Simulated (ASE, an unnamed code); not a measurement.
**H11RhC6NClO2 (P-1) (88 atoms): cheaper and dearer calculations compared**

Aim: see how far forces, energy, pressure and gap of H11RhC6NClO2 (P-1) (88 atoms) move when the settings change, and what each change costs. A setting counts as converged where the r.m.s. difference of forces stays under 1 % of the r.m.s. force.

Program: the unnamed code. Level of theory: Kohn-Sham DFT, PBE+D3(BJ), PAW (set soft_2), plane waves. Results are calculated unless marked as measured.

## Step 1: Starting point

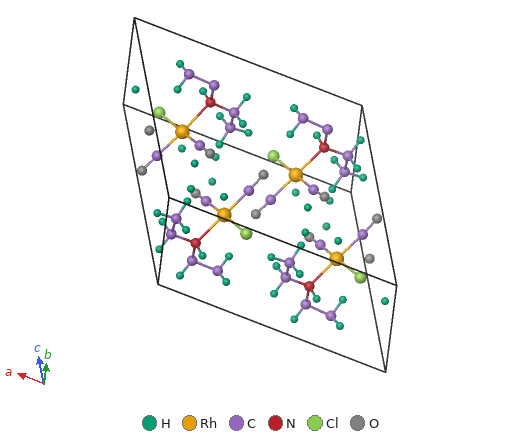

Start, viewed from a free direction; hydrogen teal, rhodium orange, carbon purple, nitrogen red, chlorine green, oxygen grey. Bonds to atoms that aren't drawn are left out. Some periodic images of atoms are drawn too.

The cell holds 88 atoms: 44 H, 4 Rh, 24 C, 4 N, 4 Cl and 8 O. Its edges and angles: a = 14.410 Å, b = 7.475 Å, c = 10.770 Å, α = 79.2°, β = 76.4°, γ = 61.2°. It derives from H11RhC6NClO2 (P-1), repeated 2×1×1. H11RhC6NClO2, space group P-1, structure from the Crystallography Open Database, 2 x 1 x 1 conventional cells; every coordinate displaced by a Gaussian of 0.02 Å; bonds to H set to neutron lengths (C-H 1.089, N-H 1.015, O-H 0.983, B-H 1.19 Å) where the listed ones are shorter.

Structure file:

```xyz
88
Lattice="14.4098 0.0000 0.0000 3.6011 6.5503 0.0000 2.5264 0.9156 10.4299" Properties=species:S:1:pos:R:3 pbc="T T T"
H     7.8316    1.2238    1.2550
H     5.4478    6.2482    9.1997
H     7.7920    1.4521    2.9801
H     5.5494    6.0078    7.4194
H     7.8339    3.6878    0.9390
H     5.4899    3.7824    9.4991
H     9.2378    3.1225    1.8699
H     4.0469    4.3356    8.5319
H     7.8428    3.8954    2.7223
H     5.5050    3.5358    7.6827
H     9.2219    6.6589    2.8603
H     4.0731    0.7939    7.5996
H     9.3930    6.6121    1.1499
H     3.8916    0.8991    9.3238
H     3.4831    1.2829    2.5982
H     9.8960    6.1825    7.8160
H     7.0802    6.2809    1.7565
H     6.2566    1.1992    8.7022
H     3.6663    1.2143    0.8025
H     9.6558    6.2548    9.6241
H     5.8639    2.3193    0.9943
H     7.4874    5.1391    9.4283
Rh    5.1930    3.3281    3.2768
Rh    8.1997    4.1185    7.1503
C     4.3933    4.6479    4.3690
C     8.9365    2.7670    6.0773
C     5.5357    2.3302    4.7386
C     7.7756    5.1130    5.6764
C     7.5199    1.9092    2.0261
C     5.8393    5.5940    8.4188
C     8.1395    3.2136    1.8798
C     5.1530    4.2241    8.5420
C     5.4226    0.6446    1.9147
C     7.9334    6.8160    8.5232
C     3.8787    0.7058    1.7337
C     9.4483    6.7715    8.6784
N     6.0739    1.9778    1.9730
N     7.2793    5.4923    8.4524
Cl    4.6204    4.6715    1.3719
Cl    8.7279    2.8299    9.0554
O    11.2017    5.4870    5.0294
O     2.1551    1.9578    5.4461
O     5.7821    1.6622    5.6089
O     7.5531    5.8125    4.8335
H    15.1026    1.2345    1.2510
H    12.6374    6.2246    9.1688
H    15.0053    1.4642    2.9910
H    12.8049    6.0257    7.4238
H    15.0362    3.7030    0.9379
H    12.7146    3.7539    9.4991
H    16.4482    3.1137    1.8802
H    11.3015    4.3336    8.5701
H    15.0517    3.9181    2.7128
H    12.6650    3.5650    7.7281
H    16.4020    6.6872    2.8543
H    11.3341    0.8444    7.5888
H    16.6285    6.6087    1.1138
H    11.0972    0.8851    9.3181
H    10.6741    1.2640    2.5741
H    17.0383    6.2019    7.8787
H    14.2848    6.2529    1.7751
H    13.4491    1.1899    8.7167
H    10.8562    1.2051    0.8168
H    16.8652    6.2511    9.6318
H    13.0545    2.2740    0.9667
H    14.6994    5.1589    9.4166
Rh   12.3462    3.3768    3.2588
Rh   15.3761    4.1074    7.1145
C    11.6055    4.6686    4.3388
C    16.1344    2.7754    6.0791
C    12.7552    2.3012    4.7363
C    14.9910    5.1407    5.6691
C    14.7384    1.8734    1.9894
C    13.0212    5.5609    8.3972
C    15.3437    3.2486    1.8731
C    12.3881    4.2280    8.5371
C    12.6029    0.6140    1.9265
C    15.1392    6.8596    8.4992
C    11.0798    0.7487    1.7740
C    16.6424    6.7421    8.7116
N    13.2597    1.9566    1.9426
N    14.5043    5.5375    8.4978
Cl   11.8168    4.6243    1.3915
Cl   15.9234    2.7832    9.0538
O     4.0126    5.4896    5.0305
O     9.3741    1.9765    5.4596
O    12.9619    1.6475    5.6064
O    14.7703    5.7684    4.8009
```

Limits known from the start: The main run has no spin polarisation, so moments on Rh can't form in it, and no Hubbard term.

## Step 2: Plane-wave single point

The first run fixes the reference, at a cutoff of 420 eV.

The input, input.yaml:

```yaml
crystal:
  lattice:
    - [14.4098, 0.0, 0.0]
    - [3.60106, 6.5503, 0.0]
    - [2.52639, 0.91565, 10.42989]
  atoms:
    - { symbol: H, position: [0.47991, 0.17001, 0.12033] }
    - { symbol: H, position: [0.01585, 0.83058, 0.88205] }
    - { symbol: H, position: [0.44523, 0.18175, 0.28573] }
    - { symbol: H, position: [0.05604, 0.81774, 0.71136] }
    [... 78 atom lines left out ...]
    - { symbol: Cl, position: [0.6249, 0.68732, 0.13341] }
    - { symbol: Cl, position: [0.87699, 0.30355, 0.86806] }
    - { symbol: O, position: [0.00131, 0.77065, 0.48232] }
    - { symbol: O, position: [0.50164, 0.22857, 0.52346] }
    - { symbol: O, position: [0.7612, 0.17637, 0.53753] }
    - { symbol: O, position: [0.74032, 0.81629, 0.4603] }
kpoints:
  mp_grid: { grid: [1, 2, 1] }
hamiltonian:
  xc: pbe
  dispersion: d3bj
scf:
  occupations: { method: fermi_dirac, width: 0.025 }
output:
  forces: true
  stress: true
  populations: true
  dos:
    method: { smearing: { sigma: 0.1 } }
    de: 0.1
    projected: { site_lists: { C: [C], Cl: [Cl], H: [H], "N": ["N"], O: [O] } }
  eigenvalues: true
  bader: true
  write_density: true
  write_potential: true
  volumetric_format: npy
  elf: true
```

Command:

```
$ dft run input.yaml --threads 4 --pin off --max-ram 8192MiB --backend cpu --events-out ev --progress --plain --runs-dir out
```

Numbers of over 12 decimals in the logs are rounded to 6 here.

Output:

```text
Engine: dft, aarch64-unknown-linux-gnu
Pseudopotentials: kind: paw
Pseudopotential: H, paw, valence charge 1, recommended cutoff 420 eV (normal), H.paw
Pseudopotential: Rh, paw, valence charge 17, recommended cutoff 420 eV (normal), Rh.paw
Pseudopotential: C, paw, valence charge 4, recommended cutoff 420 eV (normal), C.paw
Pseudopotential: N, paw, valence charge 5, recommended cutoff 420 eV (normal), N.paw
Pseudopotential: Cl, paw, valence charge 7, recommended cutoff 420 eV (normal), Cl.paw
Pseudopotential: O, paw, valence charge 6, recommended cutoff 420 eV (normal), O.paw
[... 5 lines on functional and potentials left out ...]
Crystal: 88 atoms, lattice volume = 984.462 Å³
Basis set: ecut = 420 eV, 19237 PW (Γ), exchange–correlation on 200×100×144 points (8 copies of the dense FFT grid, shifted against one another)
Bands: 240, of which v1, the nominal top of the filled ones, is band 152 counted from 1 (151 counted from 0)
Symmetry: 1 space group operations
Space group: P1 (ITA 1), of the structure as read, at distance tolerance 9.9e-5 Å
k-points: 2
[... 13 lines on functional and potentials left out ...]
Initial density: superposition of atomic densities (neutral atoms: chi_scale 0, normalization atom), corrected by the library's trained network
Initial wavefunctions: pseudopotential atomic-orbital guess
Functional: x = pbe(κ = 0.804, μ = 0.219515), c = pbe(β = 0.066725)
SCF iter   1: F=—  HF=-42740.812209 eV  |F-HF|=—  |Δ(HF+E_count)|=         —  Δρ=1.14e-2  dr2=2.10e0  ethr=1.77e-3  ⟨swp⟩=6.0  Hψ=2130  notcnv=0  defer=26
preconditioner: auto → Resta (q_TF=auto, 2.243 Å⁻¹)  ε∞=3.0  [insulator: Δε(μ)=3.177 eV  Ē_g=13.514 eV  σ=0.025 eV  W_gap=1.00  n_scr=188 (ndim 8)  ℏωp=18.9 eV  f_vac=0.173  D(μ)=0.00/eV (n_scr^D=0)  ε∞_Penn≈3.0]
SCF iter   2: F=—  HF=-42740.603252 eV  |F-HF|=—  |Δ(HF+E_count)|=   2.09e-1  Δρ=1.07e-2  dr2=1.48e0  ethr=6.92e-4  ⟨swp⟩=3.0  Hψ=742  notcnv=0  defer=160
SCF iter   3: F=—  HF=-42740.414905 eV  |F-HF|=—  |Δ(HF+E_count)|=   1.88e-1  Δρ=3.17e-3  dr2=1.63e-1  ethr=4.86e-4  ⟨swp⟩=2.5  Hψ=506  notcnv=0  defer=160
SCF iter   4: F=—  HF=-42740.373183 eV  |F-HF|=—  |Δ(HF+E_count)|=   4.17e-2  Δρ=1.22e-3  dr2=2.47e-2  ethr=5.37e-5  ⟨swp⟩=2.0  Hψ=749  notcnv=0  defer=160
SCF iter   5: F=—  HF=-42740.367851 eV  |F-HF|=—  |Δ(HF+E_count)|=   5.33e-3  Δρ=6.66e-4  dr2=5.79e-3  ethr=8.12e-6  ⟨swp⟩=2.0  Hψ=598  notcnv=0  defer=160
SCF iter   6: F=—  HF=-42740.367363 eV  |F-HF|=—  |Δ(HF+E_count)|=   4.88e-4  Δρ=4.14e-4  dr2=2.41e-3  ethr=1.90e-6  ⟨swp⟩=2.0  Hψ=600  notcnv=0  defer=160
SCF iter   7: F=—  HF=-42740.367186 eV  |F-HF|=—  |Δ(HF+E_count)|=   1.77e-4  Δρ=1.85e-4  dr2=3.28e-4  ethr=7.92e-7  ⟨swp⟩=2.0  Hψ=494  notcnv=0  defer=160
SCF iter   8: F=—  HF=-42740.367232 eV  |F-HF|=—  |Δ(HF+E_count)|=   4.62e-5  Δρ=5.43e-5  dr2=2.76e-5  ethr=1.08e-7  ⟨swp⟩=2.0  Hψ=582  notcnv=0  defer=160
SCF iter   9: F=—  HF=-42740.366927 eV  |F-HF|=—  |Δ(HF+E_count)|=   3.05e-4  Δρ=2.37e-5  dr2=5.20e-6  ethr=9.08e-9  ⟨swp⟩=2.0  Hψ=750  notcnv=0  defer=160
SCF iter  10: F=—  HF=-42740.366929 eV  |F-HF|=—  |Δ(HF+E_count)|=   1.97e-6  Δρ=1.26e-5  dr2=1.80e-6  ethr=1.71e-9  ⟨swp⟩=2.0  Hψ=592  notcnv=0  defer=160
SCF iter  11: F=—  HF=-42740.366930 eV  |F-HF|=—  |Δ(HF+E_count)|=   4.09e-7  Δρ=6.86e-6  dr2=5.62e-7  ethr=5.91e-10  ⟨swp⟩=2.0  Hψ=520  notcnv=0  defer=160
SCF iter  12: F=-42740.366930 eV  HF=-42740.366930 eV  |F-HF|=2.59e-8  |Δ(HF+E_count)|=   6.78e-8  Δρ=2.54e-6  dr2=6.93e-8  ethr=3.29e-11  ⟨swp⟩=15.5  Hψ=3935  notcnv=0
SCF 1 converged in 12 iterations: F = -42740.366930 eV  dr2 = 6.93e-8
  greatest PAW one-centre occupation: 1.000 electrons in one spin orbital (limit 2), on the Rh atom at site 22 (counted from 0), in its partial waves of l = 0
SCF converged after 12 iterations
Free energy (F): -42740.366930 eV
Harris-Foulkes:  -42740.366930 eV  (|F-HF|=2.59e-8)
Internal energy: -42740.366930 eV  (E = F + TS)
E sigma→0 (E₀):  -42740.366930 eV
Fermi energy:    2.730895 eV
--- Per-component energies (eV) ---
  E_band       = -3282.672718
  E_kinetic    = 7636.764777
  E_local      = -30350.712326  (includes V_loc(G=0)·N_el)
  E_nonlocal   = 2845.219037
  E_hartree    = 11396.758269
  E_xc         = -3677.486120
  E_vxc        = -4572.049074  (∫ρ·V_xc dr)
  E_paw        = -21173.264354  (= ΣΔE_a)
  E_vpaw       = -1635.391330  (= ΣTr[D̂ρ^β])
  E_aug_tail   = -0.037557  (compensation charges beyond the density's cutoff)
  E_ewald      = -9411.284767
  E_disp       = -6.323888  (pairwise vdW)
  E_smearing   = -0.000000  (= −TS)
  E_closure    = -0.000000  (closes the sum)
  Σ components = -42740.366930   (vs F -42740.366930, Δ=0.00e0)
--- Forces (eV/Å), atoms counted from 1 ---
  atom   1  H      0.40173659    -0.49397815    -0.56075530
  atom   2  H      0.17166644     0.32801458     0.14954711
  atom   3  H      0.10033999    -0.19724435     0.22280029
  atom   4  H      0.15162377     0.12849321     0.62609978
  atom   5  H      0.02781101     0.12433999    -0.04699574
  atom   6  H     -0.32228911    -0.16120754    -0.23061404
  atom   7  H     -0.15621259     0.13366782     0.03913722
  atom   8  H      0.55403246    -0.17161570    -0.00374501
  atom   9  H      0.23518994    -0.32789654    -0.54012568
  atom  10  H     -0.58232962     0.83225906     1.15533680
  atom  11  H      0.14811556     0.15601966    -0.14915815
  atom  12  H     -0.00570412     0.07971680    -0.19165687
  atom  13  H      1.38058174    -1.21578767    -1.99124714
  atom  14  H     -0.01573638    -0.49141147    -0.05658561
[...]
atom  87  O      1.06824599    -3.26068124     4.38717021
  atom  88  O     -1.56867001     4.51095225    -6.24017678
  max |Σ_I F_I| component: 3.79e-5 eV/Å
--- Stress (GPa, compression-positive) ---
        1.259623      -1.215314      -0.131656
       -1.215315       4.788840      -1.050994
       -0.131656      -1.050994       3.768627
  P = ⅓ Tr σ = 3.2724 GPa (32.724 kbar)
--- Band table (eV) ---
  k-point 0: bands = ["-76.5519", "-76.5377", "-76.4997", "-76.4244", [... 224 levels ...], "11.2945", "11.4126", "11.4630", "11.5882", "11.6033", "11.6240", "11.6544", "11.7696", "11.8262", "11.9410", "12.0046", "12.0878"]
  k-point 1: bands = ["-76.5519", "-76.5377", "-76.4997", "-76.4244", [... 224 levels ...], "11.3609", "11.4326", "11.4676", "11.6092", "11.6437", "11.7038", "11.7404", "11.7991", "11.9057", "11.9296", "12.0027", "12.0936"]
--- Löwdin populations: 88 sites ---
  site symbol       q [e]
     0      H      0.8098
     1      H      0.8135
     2      H      0.8114
[...]
87      O      6.1251
  spilling = 0.010063 (of n_electrons = 304.000000)
--- Bader charges: 88 sites ---
  site symbol  charge [e]  shift [e]
     0      H      0.0317     0.0084
     1      H      0.0482     0.0085
     2      H      0.0243     0.0083
[...]
87      O     -1.1886     0.0065
  estimated error of the sums over rays = 4.9e-4 e
```

It took 5.6 min on 4 threads of Arm Neoverse V1, shared host; peak memory 2.4 GiB.

The column dr2 measures how far the density is from self-consistency, as an energy; F and HF (Harris–Foulkes) agree once it is small.

The run gave:

```
free energy                                      : -42740.3669 eV
free energy per atom                             : -485.6860 eV/atom
SCF cycles                                       : 12
pressure                                         : 3.272 GPa
r.m.s. force component                           : 1.404 eV/Å
longest force                                    : 7.858 eV/Å
Fermi energy                                     : 2.731 eV
gap (highest filled to lowest empty level) : 2.879 eV
spilling of the projection                       : 0.01006
```

The r.m.s. force component of 1.4 eV/Å and the pressure of 3.3 GPa set the scale for the differences below.

## Step 3: Functional r2SCAN+D3(BJ) (500 eV)

The meta-GGA r2SCAN uses the kinetic energy density as well as the density and its gradient. Besides, the parameters of the dispersion term change with the functional and the cutoff goes from 420 to 500 eV.

This step: Kohn-Sham DFT, r2SCAN+D3(BJ), PAW (set soft_2), plane waves (unnamed code).

input.yaml, the sections that differ from step 2:

```yaml
hamiltonian:
  xc: r2scan
  dispersion: d3bj
output:
  forces: true
  stress: true
  populations: true
  dos:
    method: { smearing: { sigma: 0.08 } }
    de: 0.1
    projected: { site_lists: { C: [C], Cl: [Cl], H: [H], "N": ["N"], O: [O] } }
  eigenvalues: true
# crystal, kpoints, scf: as in step 2
```

Output:

```text
Warning: the engine holds no damping parameters fitted to this dispersion correction and functional, so the run takes those fitted to r2scan beside the three-body term, which d3bj leaves out (hamiltonian.dispersion, under Limitations)
[...]
Crystal: 88 atoms, lattice volume = 984.462 Å³
Basis set: ecut = 500 eV, 25005 PW (Γ), exchange–correlation on 432×240×320 points (64 copies of the dense FFT grid, shifted against one another)
Bands: 240, of which v1, the nominal top of the filled ones, is band 152 counted from 1 (151 counted from 0)
Symmetry: 1 space group operations
[...]
k-points: 2
[...]
SCF iter   1: F=—  HF=-42838.452898 eV  |F-HF|=—  |Δ(HF+E_count)|=         —  Δρ=1.22e-2  dr2=2.14e0  dr2_τ=7.34e0  ethr=1.77e-3  ⟨swp⟩=6.0  Hψ=2142  notcnv=0  defer=48
[...]
SCF iter  11: F=—  HF=-42837.031980 eV  |F-HF|=—  |Δ(HF+E_count)|=   5.81e-8  Δρ=5.50e-6  dr2=3.40e-7  dr2_τ=3.04e-8  ethr=5.73e-10  ⟨swp⟩=2.0  Hψ=520  notcnv=0  defer=160
SCF iter  12: F=-42837.031980 eV  HF=-42837.031980 eV  |F-HF|=4.58e-9  |Δ(HF+E_count)|=   1.20e-7  Δρ=2.34e-6  dr2=6.49e-8  dr2_τ=6.29e-9  ethr=3.29e-11  ⟨swp⟩=13.5  Hψ=2873  notcnv=0
SCF 1 converged in 12 iterations: F = -42837.031980 eV  dr2 = 6.49e-8
[...]
SCF converged after 12 iterations
Free energy (F): -42837.031980 eV
[...]
Internal energy: -42837.031980 eV  (E = F + TS)
E sigma→0 (E₀):  -42837.031980 eV
Fermi energy:    2.595212 eV
[...]
Σ components = -42837.031980   (vs F -42837.031980, Δ=0.00e0)
--- Forces (eV/Å), atoms counted from 1 ---
  atom   1  H      0.34081036    -0.34719353    -0.41512080
  atom   2  H      0.26582367     0.19904188     0.00339517
  atom   3  H      0.03755219    -0.11198197     0.04999361
  atom   4  H      0.21781136     0.06933276     0.80401517
[...]
atom  88  O     -1.38120197     3.97414941    -5.48433412
  max |Σ_I F_I| component: 4.97e-5 eV/Å
--- Stress (GPa, compression-positive) ---
        0.121081      -0.870884      -0.066003
       -0.870885       3.039985      -1.052433
       -0.066003      -1.052434       1.637603
  P = ⅓ Tr σ = 1.5996 GPa (15.996 kbar)
--- Band table (eV) ---
[...]
--- Löwdin populations: 88 sites ---
  site symbol       q [e]
     0      H      0.8122
     1      H      0.8156
     2      H      0.8153
[...]
87      O      6.1456
  spilling = 0.010049 (of n_electrons = 304.000000)
```

Elapsed: 59 s, on 4 threads; peak memory 4.5 GiB.

Notices of the run: dispersion damping borrowed.

Forces differ from the reference by 245 meV/Å r.m.s., 17 % of their size; the pressure by -1.7 GPa and the gap by +0.34 eV.

## Step 4: Own harder PAW set (930 eV)

Another set of potentials is tried, to see how much of the result hangs on them. Both sets freeze the same number of core electrons. Besides, the cutoff goes from 420 to 930 eV.

This step: Kohn-Sham DFT, PBE+D3(BJ), PAW (dft set), plane waves (unnamed code).

Edit input.yaml of step 3 so:

```diff
@@ -10,4 +10,5 @@
 hamiltonian:
-  xc: r2scan
+  xc: pbe
   dispersion: d3bj
+  pseudopotentials: { kind: paw, source: dft }
 scf:
```

Output:

```text
[...]
Crystal: 88 atoms, lattice volume = 984.462 Å³
Basis set: ecut = 930 eV, 63421 PW (Γ), exchange–correlation on 324×180×240 points (8 copies of the dense FFT grid, shifted against one another)
Bands: 240, of which v1, the nominal top of the filled ones, is band 152 counted from 1 (151 counted from 0)
Symmetry: 1 space group operations
[...]
k-points: 2
[...]
SCF iter   1: F=—  HF=-42809.384546 eV  |F-HF|=—  |Δ(HF+E_count)|=         —  Δρ=1.27e-1  dr2=2.12e2  ethr=3.10e-3  ⟨swp⟩=6.0  Hψ=2234  notcnv=0  defer=60
[...]
SCF iter  14: F=—  HF=-42744.338450 eV  |F-HF|=—  |Δ(HF+E_count)|=   5.61e-7  Δρ=4.27e-6  dr2=1.90e-7  ethr=6.33e-10  ⟨swp⟩=2.0  Hψ=582  notcnv=0  defer=160
SCF iter  15: F=-42744.338450 eV  HF=-42744.338450 eV  |F-HF|=1.26e-8  |Δ(HF+E_count)|=   1.82e-7  Δρ=2.31e-6  dr2=5.07e-8  ethr=3.29e-11  ⟨swp⟩=19.0  Hψ=4181  notcnv=0
SCF 1 converged in 15 iterations: F = -42744.338450 eV  dr2 = 5.07e-8
[...]
SCF converged after 15 iterations
Free energy (F): -42744.338450 eV
[...]
Internal energy: -42744.338450 eV  (E = F + TS)
E sigma→0 (E₀):  -42744.338450 eV
Fermi energy:    2.730188 eV
[...]
Σ components = -42744.338450   (vs F -42744.338450, Δ=0.00e0)
--- Forces (eV/Å), atoms counted from 1 ---
  atom   1  H      0.40040409    -0.49073242    -0.55580909
  atom   2  H      0.17277678     0.32533279     0.14583902
  atom   3  H      0.10074152    -0.19638613     0.21890202
  atom   4  H      0.15072277     0.12822261     0.62791217
[...]
atom  88  O     -1.58426522     4.55374240    -6.29742653
  max |Σ_I F_I| component: 7.16e-5 eV/Å
--- Stress (GPa, compression-positive) ---
        1.271214      -1.214305      -0.127530
       -1.214305       4.801198      -1.058970
       -0.127530      -1.058970       3.763903
  P = ⅓ Tr σ = 3.2788 GPa (32.788 kbar)
--- Band table (eV) ---
[...]
--- Löwdin populations: 88 sites ---
  site symbol       q [e]
     0      H      0.8157
     1      H      0.8193
     2      H      0.8169
[...]
87      O      6.1494
  spilling = 0.010026 (of n_electrons = 304.000000)
```

The job ended after 98 s (4 threads; peak memory 5.6 GiB; 6.3 min of CPU time).

The program notes that it cut back its work space to fit the memory limit.

Keys that differ from the reference: hamiltonian.pseudopotentials.kind = "paw" and hamiltonian.pseudopotentials.source = "dft".

Forces differ from the reference by 15 meV/Å r.m.s., 1.1 % of their size.

(Part 1 of 3 ends here.)

[Logs are printed without paths, hosts, clocks, repeated set-up lines and the standing remarks that a program may print on its own settings, such as how far it seeks lower states.]

[Hosts, paths, dates, database ids (printed as entryN), source tags and the programs' standing remarks are cut or masked in the printed files.]
